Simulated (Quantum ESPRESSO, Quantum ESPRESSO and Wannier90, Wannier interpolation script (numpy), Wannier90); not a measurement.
## Turning the moments of MnRh

Aim: see how the Hall vector of MnRh follows the direction of the moments.

Program: Quantum ESPRESSO and Wannier90. Level of theory: PBE, plane waves, spinors with spin–orbit coupling; Wannier interpolation. Results are calculated unless marked as measured.

**1. The starting structure**

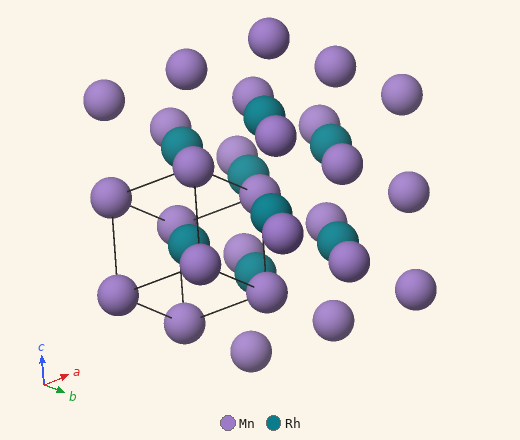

The starting structure, seen from a free direction (manganese light purple, rhodium blue). 2×2×2 cells are drawn. Some periodic images of atoms are drawn too.

The cell is taken from the Crystallography Open Database. 

**2. SCF on spinors, Quantum ESPRESSO**

Anomalous and spin Hall currents need spin–orbit coupling here, so the states are spinors from the start. The run fixes the density and the energy scale for the windows of the Wannier step. With the coupling on, the direction of the moments lowers the symmetry and decides which components may be finite.

Starting order: parallel moments, majority spin along (0.00, 0.00, 1.00).

Input file scf.in:

```
&control
  calculation = 'scf', prefix = 'w', outdir = './tmp', pseudo_dir = './pseudo'
/
&system
  ibrav = 0, nat = 2, ntyp = 2
  ecutwfc = 82
  occupations = 'smearing', smearing = 'fd', degauss = 0.003675
  nbnd = 55
  noncolin = .true., lspinorb = .true.
  starting_magnetization(1) = 0.350, angle1(1) = 0.0000, angle2(1) = 0.0000
/
&electrons
  conv_thr = 1e-09, mixing_beta = 0.4, mixing_mode = 'plain', electron_maxstep = 100
/
CELL_PARAMETERS angstrom
 3.04400000 0.00000000 0.00000000
 0.00000000 3.04400000 0.00000000
 0.00000000 0.00000000 3.04400000
ATOMIC_SPECIES
 Mn 1.0 Mn.upf
 Rh 1.0 Rh.upf
ATOMIC_POSITIONS crystal
 Mn 0.00000000 0.00000000 0.00000000
 Rh 0.50000000 0.50000000 0.50000000
K_POINTS automatic
 7 7 7 0 0 0
```

Command:

```
$ OMP_NUM_THREADS=1 mpirun -n 8 pw.x -nk 8 -in scf.in > scf.out
```

The log of the run:

```text
[excerpt: banner, timings and solver notes left out]
Program PWSCF v.7.5 starts
     bravais-lattice index     =            0
     lattice parameter (alat)  =       5.7523  a.u.
     unit-cell volume          =     190.3402 (a.u.)^3
     number of atoms/cell      =            2
     number of atomic types    =            2
     number of electrons       =        32.00
     number of Kohn-Sham states=           55
[...]
Called by *egterg:
     Called by h_psi:
                                        0.00s GPU  (     210 calls)
     General routines
     Parallel routines
=------------------------------------------------------------------------------=
   JOB DONE.
=------------------------------------------------------------------------------=
=------------------------------------------------------------------------------=
   JOB DONE.
=------------------------------------------------------------------------------=
[key lines of the parts left out:]
total magnetization       =    -0.00     0.00     4.07 Bohr mag/cell
!    total energy              =    -452.40064789 Ry
the Fermi energy is    18.3906 ev
convergence has been achieved in  12 iterations
```

Run time: 25 s. Hardware: 8 MPI ranks of Arm Neoverse V2, shared host; 3.3 min of CPU time.

Read from the output:

| Property | Result |
| --- | --- |
| Fermi energy | 18.39 eV |
| magnetization | 0, 0, 4.07 μB |
| absolute magnetization | 4.15 μB |

The run ends ferromagnetic, in the typed pattern.

**3. States on the Wannier mesh**

This interface needs every point of a uniform mesh, without symmetry, and many empty states for the outer window.

Input file nscf.in:

```
&control
  calculation = 'nscf', prefix = 'w', outdir = './tmp', pseudo_dir = './pseudo', verbosity = 'low'
/
&system
  ibrav = 0, nat = 2, ntyp = 2
  ecutwfc = 82
  occupations = 'smearing', smearing = 'fd', degauss = 0.003675
  nbnd = 90
  noncolin = .true., lspinorb = .true.
  starting_magnetization(1) = 0.350, angle1(1) = 0.0000, angle2(1) = 0.0000
  nosym = .true., noinv = .true.
/
&electrons
  conv_thr = 1e-09, mixing_beta = 0.4, mixing_mode = 'plain', electron_maxstep = 100, diago_full_acc = .true.
/
CELL_PARAMETERS angstrom
 3.04400000 0.00000000 0.00000000
 0.00000000 3.04400000 0.00000000
 0.00000000 0.00000000 3.04400000
ATOMIC_SPECIES
 Mn 1.0 Mn.upf
 Rh 1.0 Rh.upf
ATOMIC_POSITIONS crystal
 Mn 0.00000000 0.00000000 0.00000000
 Rh 0.50000000 0.50000000 0.50000000
K_POINTS crystal
125
 0.0000000000 0.0000000000 0.0000000000 0.00800000
 0.0000000000 0.0000000000 0.2000000000 0.00800000
 0.0000000000 0.0000000000 0.4000000000 0.00800000
 ... (the rest of the uniform mesh)
```

Command:

```
$ OMP_NUM_THREADS=1 mpirun -n 8 pw.x -nk 8 -in nscf.in > nscf.out
```

The log of the run:

```text
[excerpt: banner, timings and solver notes left out]
[banner, memory and clock lines left out]
     bravais-lattice index     =            0
     lattice parameter (alat)  =       5.7523  a.u.
     unit-cell volume          =     190.3402 (a.u.)^3
     number of atoms/cell      =            2
     number of atomic types    =            2
     number of electrons       =        32.00
     number of Kohn-Sham states=           90
     kinetic-energy cutoff     =      82.0000  Ry
     charge density cutoff     =     328.0000  Ry
[...]
new r_m :   0.3572 (alat units)  2.0549 (a.u.) for type    2
     The potential is recalculated from file :
     ./tmp/w.save/charge-density
     Starting wfcs are   40 randomized atomic wfcs +   50 random wfcs
     Band Structure Calculation
     End of band structure calculation
     Number of k-points >= 100: set verbosity='high' to print the bands.
     the Fermi energy is    18.3672 ev
     (compare with:    18.3906 eV, computed in scf)
     XML data file, pseudopotentials, collected wavefunctions
                                        0.00s GPU  (     644 calls)
                                        0.00s GPU  (     644 calls)
```

Elapsed: 95 s, on 8 MPI ranks; 13 min of CPU time.

**4. Overlaps, projections and spin matrices**

Overlaps between neighbouring points give spreads and the position operator; the spin matrices serve the spin current.

Input file pw2wan.in:

```
&inputpp
  outdir = './tmp', prefix = 'w', seedname = 'w'
  write_mmn = .true., write_amn = .true., write_spn = .true., spn_formatted = .true.
/
```

Command:

```
$ OMP_NUM_THREADS=1 mpirun -n 8 pw2wannier90.x -in pw2wan.in > pw2wannier90.out
```

The log of the run:

```text
[excerpt: banner, timings and solver notes left out]
[banner, memory and clock lines left out]
     Reading nscf_save data
     ./tmp/w.save/
     IMPORTANT: XC functional enforced from input :
     Exchange-correlation= PBE
                           (   1   4   3   4   0   0   0)
     Any further DFT definition will be discarded
     Please, verify this is what you really want
     Reading collected, re-writing distributed wavefunctions
      Spin CASE ( non-collinear )
  Wannier mode is: standalone
  -----------------
  *** Reading nnkp
  -----------------
[...]
0.000000    0.000000    0.000000  1  1  1    1.000000
[... cut ...]
  *** Compute  A projections
  Number of local k points =      125
  AMN calculated
  ---------------
  *** Compute  M
  ---------------
  Number of local k points =      125
  MMN calculated
  ------------------
  *** Compute  Spin
  ------------------
  Number of local k points =      125
  SPIN calculated
  *** Orbital terms are not computed
  *** SHC terms are not computed
  ----------------
  *** Write bands
  ----------------
  *** Plot info is not printed
  *** Parity info is not printed
  ------------
  *** Stop pp
  ------------
     Internal routines:
     Internal routines:
```

Elapsed: 23 s, on 8 MPI ranks; 3.1 min of CPU time.

**5. Wannier90**

The subspace is chosen for smoothness across the zone with the frozen states kept; with no localisation steps the functions are the projections of the trial orbitals on that subspace.

Input file w.win:

```
num_wann = 36
num_bands = 74
exclude_bands = 1-16
dis_win_max = 64.64
dis_froz_max = 21.39
dis_num_iter = 100
dis_conv_tol = 1e-7
dis_mix_ratio = 0.8
num_iter = 0
conv_tol = 1e-6
conv_window = 4
num_print_cycles = 50
guiding_centres = true
spinors = true
spn_formatted = true
write_u_matrices = true
begin projections
f=0.000000,0.000000,0.000000:s;p;d
f=0.500000,0.500000,0.500000:s;p;d
end projections
begin unit_cell_cart
ang
 3.04400000 0.00000000 0.00000000
 0.00000000 3.04400000 0.00000000
 0.00000000 0.00000000 3.04400000
end unit_cell_cart
begin atoms_frac
Mn 0.00000000 0.00000000 0.00000000
Rh 0.50000000 0.50000000 0.50000000
end atoms_frac
mp_grid = 5 5 5
begin kpoints
 0.0000000000 0.0000000000 0.0000000000
 0.0000000000 0.0000000000 0.2000000000
 0.0000000000 0.0000000000 0.4000000000
 ... (the rest of the uniform mesh)
end kpoints
```

Command:

```
$ OMP_NUM_THREADS=1 mpirun -n 8 wannier90.x w > wannier90.out
```

The log of the run:

```text
[excerpt: banners, tables of k-points and intermediate centres left out]
                                    SYSTEM
                                    ------
                              Lattice Vectors (Ang)
                    a_1     3.044000   0.000000   0.000000
                    a_2     0.000000   3.044000   0.000000
                    a_3     0.000000   0.000000   3.044000
                   Unit Cell Volume:      28.20551  (Ang^3)
                        Reciprocal-Space Vectors (Ang^-1)
                    b_1     2.064121   0.000000   0.000000
[...]
 All done: wannier90 exiting
```

Read from the output:

| Quantity | Value |
| --- | --- |
| gauge-invariant spread | 24.24 Å² |
| diagonal spread | 2.08e-5 Å² |
| off-diagonal spread | 18.39 Å² |
| total spread | 42.63 Å² |

**6. Berry-phase sums**

Now the model is summed over the zone. Several meshes show the convergence; the finer ones use the symmetry of the state to skip equivalent points.

A script takes Wannier90's subspace and gauge as they are, with no iterations of its own, and reads the exact spin matrices. Pairs of states closer than 0.02 eV are damped in the spin and orbital sums (the key broadening serves the optics alone). Meshes are rounded to multiples of the Wannier mesh, and the results are averaged over the point group, which imposes its zeros and equalities. The key l_leaves_out drops the listed p shells from the orbital operator. Vectors are given as (σ_yz, σ_zx, σ_xy). The axis is that of the majority spin, which the programs print as a positive magnetization (up less down electrons); the magnetic moment of electrons points against their spin, so papers that count along it give the other sign.

Input file berry.in:

```
seed = w
model = wannier90
reduce_mesh = true
fermi_energy = 18.39061
temperature = 300
threads = 8
electrons = 16
moments = 0.000 0.000 3.522  0.000 -0.000 0.464
meshes = 30 30 30  70 70 70  105 105 105
outer_window = 10.47 64.64
frozen_window = 10.47 21.39
l_leaves_out = 2 5  # p shells of the metals
broadening = 0.05
plane = -0.0 -0.5 -0.5  0 1 0  0 0 1
plane_points = 61
node_window = 0.2
node_mesh = 14
```

Command:

```
$ python berry.py berry.in
```

The log of the run:

```text
Wannier interpolation of Berry-phase quantities

 bands 74, functions 36, k-points 125 (5 5 5), neighbours 6
 states in the outer window: 68 to 73; frozen: 20 to 23
 subspace: Omega_I = 24.2379 A^2 [...]; least singular value of the projections 1.69e-01; [...]; share on the trial orbitals 0.9896
 total spread 42.6261 A^2
   n      centre (A)                     spread (A^2)
   1    0.0000    0.0000    0.0000     1.7111
   2    0.0000    0.0000    0.0000     1.7601
   3    0.0000    0.0000    0.0000     1.6731
   4    0.0000    0.0000    0.0000     1.7420
   5    0.0000    0.0000    0.0000     1.6731
   6    0.0000    0.0000    0.0000     1.7420
[...]
sums are averaged over 16 operations of the point group (8 with time reversal)
 Fermi level of the model for 16 electrons at 300 K: 18.4537 eV (+63 meV from the typed one)
 model ready after 10 s

 anomalous Hall conductivity at the Fermi level (S/cm)
   mesh            T = 0: yz          zx          xy    |  T: yz          zx          xy       seconds   points summed
   30   30   30          0.0         0.0      -709.6  |         0.0         0.0      -708.9      10.9     27000
   70   70   70          0.0         0.0      -568.9  |         0.0         0.0      -609.1      14.6     36000
  105  105  105          0.0         0.0      -618.8  |         0.0         0.0      -599.5      34.1     90750
 mesh 30 30 30: spin Hall z:xy x:yz y:zx     394.1     541.8     555.8; orbital    2012.3    1947.2    1908.0; Nernst   0.000   0.000  -0.235
 mesh 70 70 70: spin Hall z:xy x:yz y:zx     346.4     547.7     534.4; orbital    1984.4    1921.2    1917.5; Nernst   0.000   0.000  -0.188
 mesh 105 105 105: spin Hall z:xy x:yz y:zx     353.5     559.8     530.9; orbital    1992.9    1935.9    1925.7; Nernst   0.000   0.000   0.219
 largest part removed by the averaging on the shifted mesh 30 30 30 (noise of model and mesh): ahc 11, shc 98, ohc 52

 at the Fermi level, T = 300 K: states below 16.000, density of states 1.591 /eV a cell
 anomalous Nernst conductivity yz zx xy (A/(m K)):     0.000     0.000     0.219
 plasma energies xx yy zz (eV):    5.634    5.634    5.611
 spin moment of the model (muB):    0.000    0.000    4.109
 orbital moment about the atoms (muB):   0.0000   0.0000   0.0362
 spin Hall conductivity ((hbar/e) S/cm); rows current, columns field
   x         0.0        0.0        0.0
             0.0        0.0      559.8
             0.0     -530.9        0.0
   y         0.0        0.0     -559.8
             0.0        0.0        0.0
           530.9        0.0        0.0
   z         0.0      353.5        0.0
          -353.5        0.0        0.0
             0.0        0.0        0.0
 orbital (atom-centred) Hall conductivity ((hbar/e) S/cm); rows current, columns field
   x         0.0        0.0        0.0
             0.0        0.0     1935.9
             0.0    -1925.7        0.0
   y         0.0        0.0    -1935.9
             0.0        0.0        0.0
          1925.7        0.0        0.0
   z         0.0     1992.9        0.0
         -1992.9        0.0        0.0
             0.0        0.0        0.0
[...]
curvature map on 61 x 61 points: largest |Omega| x y z (A^2)        0.0    17621.7     7145.0

 touching points of neighbouring bands within 0.2 eV: 17 found (25 s; the search isn't exhaustive)
    k (fractional)              lower band  E-EF (eV)  Chern number
   0.0000   0.3724   0.4351       14      -0.198       -1
   0.3724   0.0000   0.4351       14      -0.198       -1
  -0.1637   0.1637   0.3720       16      -0.166 line or unresolved
   0.1637  -0.1637   0.3720       16      -0.166 line or unresolved
   0.4432   0.3787   0.0000       14      -0.077 line or unresolved
   0.3787   0.4432   0.0000       14      -0.077 line or unresolved
  -0.1637  -0.1637  -0.3720       16      -0.166 line or unresolved
  -0.1637  -0.1637   0.3720       16      -0.166 line or unresolved
   0.1637   0.1637  -0.3720       16      -0.166 line or unresolved
  -0.1637   0.1637  -0.3720       16      -0.166 line or unresolved
   0.1637  -0.1637  -0.3720       16      -0.166 line or unresolved
  -0.0303   0.5000  -0.4779       13       0.180       -1
   0.5000  -0.0303  -0.4779       13       0.180       -1
   0.3017   0.4446   0.0000       15      -0.083 line or unresolved
   0.4446   0.3017   0.0000       15      -0.083 line or unresolved
  -0.2386   0.4621   0.0000       16       0.046 line or unresolved
   0.4621  -0.2386   0.0000       16       0.046 line or unresolved

 done after 104 s
```

The job ended after 1.7 min (8 threads; peak memory 0.6 GiB; 9.5 min of CPU time).

The model could not be held against a path, so its sums are not taken as properties.

Read from the output:

```yaml
least_singular_value_of_the_projections: 0.1695
```

**7. SCF on spinors, Quantum ESPRESSO**

The moments are set along another axis, and the chain is run anew.

Starting order: parallel moments, majority spin along (0.58, 0.58, 0.58).

scf.in: that of step 2 with these lines changed.

```diff
@@ -9,3 +9,3 @@
   noncolin = .true., lspinorb = .true.
-  starting_magnetization(1) = 0.350, angle1(1) = 0.0000, angle2(1) = 0.0000
+  starting_magnetization(1) = 0.350, angle1(1) = 54.7356, angle2(1) = 45.0000
 /
```

Command:

```
$ OMP_NUM_THREADS=1 mpirun -n 8 pw.x -nk 8 -in scf.in > scf.out
```

The log of the run:

```text
[excerpt: banner, timings and solver notes left out]
[banner, memory and clock lines left out]
     bravais-lattice index     =            0
     lattice parameter (alat)  =       5.7523  a.u.
     unit-cell volume          =     190.3402 (a.u.)^3
     number of atoms/cell      =            2
     number of atomic types    =            2
     number of electrons       =        32.00
[...]
xc contribution           =     -74.51703916 Ry
     ewald contribution        =    -324.62661960 Ry
     total magnetization       =     2.35     2.35     2.35 Bohr mag/cell
     absolute magnetization    =     4.15 Bohr mag/cell
     convergence has been achieved in  13 iterations
     XML data file, charge density, pseudopotentials, collected wavefunctions
                                        0.00s GPU  (     289 calls)
                                        0.00s GPU  (     289 calls)
[key lines of the parts left out:]
!    total energy              =    -452.40064680 Ry
the Fermi energy is    18.3906 ev
```

It took 32 s on 8 MPI ranks; 4.3 min of CPU time.

Numbers from this step:

```
Fermi energy           : 18.39 eV
magnetization          : 2.35, 2.35, 2.35 μB
absolute magnetization : 4.15 μB
```

The run ends ferromagnetic, in the typed pattern.

(Continued in part 2 of 2.)

[Logs and program files are shortened in this print: banners, set-up blocks, solver, clock and traceback lines can be left out without a mark of their own.]

[Logs are printed without paths, hosts, clocks, repeated set-up lines and the standing remarks that a program may print on its own settings, such as how far it seeks lower states.]

[Hosts, paths, dates, database ids (printed as entryN), source tags and the programs' standing remarks are cut or masked in the printed files.]

[Where a cell is said to come from a database of computed structures, the database is the Materials Project.]

[Lattice constants of own cells that a recipe calls measured were typed without a cited source.]
